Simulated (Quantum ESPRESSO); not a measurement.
# Energy cuts through the bands of monolayer 1H-MoS₂

A single sheet of 1H-MoS₂, cut from the crystal (space group P6₃/mmc), with relaxed atoms (a = 3.169 Å in the plane). On the left, the states along lines of the zone; on the right, cuts at fixed wave vector, each scaled to its own maximum. Calculated in Quantum ESPRESSO with the PBEsol functional (a plane-wave cutoff of 544 eV and 12 × 12 × 1 k-points). Zero is the highest filled state on the path.

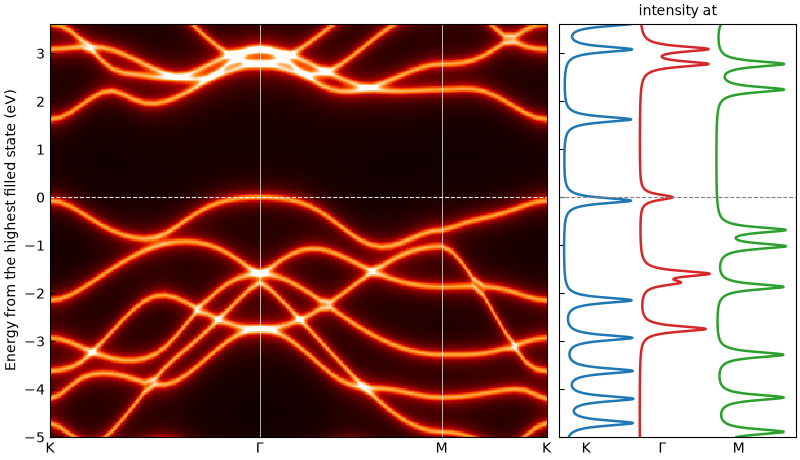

The highest filled state on the path lies at Γ, the lowest empty one at K: an indirect gap of 1.62 eV, with 1.69 eV for the smallest vertical step, at K. The two differ so little that spin–orbit coupling, another lattice constant or another functional could make the gap direct. The curve at K has its uppermost filled peaks at −0.07, −2.15 and −2.93 eV.

For this picture levels are drawn 140 meV wide (full width at half height), and joined by number between the computed points, so a crossing can look like a narrow gap; bright means much weight. No photoemission matrix elements are included. Photoemission itself sees only the part below zero. Gaps from this functional are too small as a rule. Spin–orbit coupling is left out.

Wall times in the study that this comes from, which may hold more runs than are used here (Quantum ESPRESSO's pw.x, PBEsol, MoS2, 3 atoms, cutoff 544.2 eV), all on 4 MPI ranks of AMD EPYC 9R45 (Zen 5), shared host:

| run | k-mesh | wall time |
| --- | --- | --- |
| SCF | 12×12×1 | 11 s |
| bands at fixed density | – | 10 s |

Each time is that of one step. Some steps read the files of earlier runs, which need not all be listed here.

[This study's Quantum ESPRESSO runs used version 7.5.]
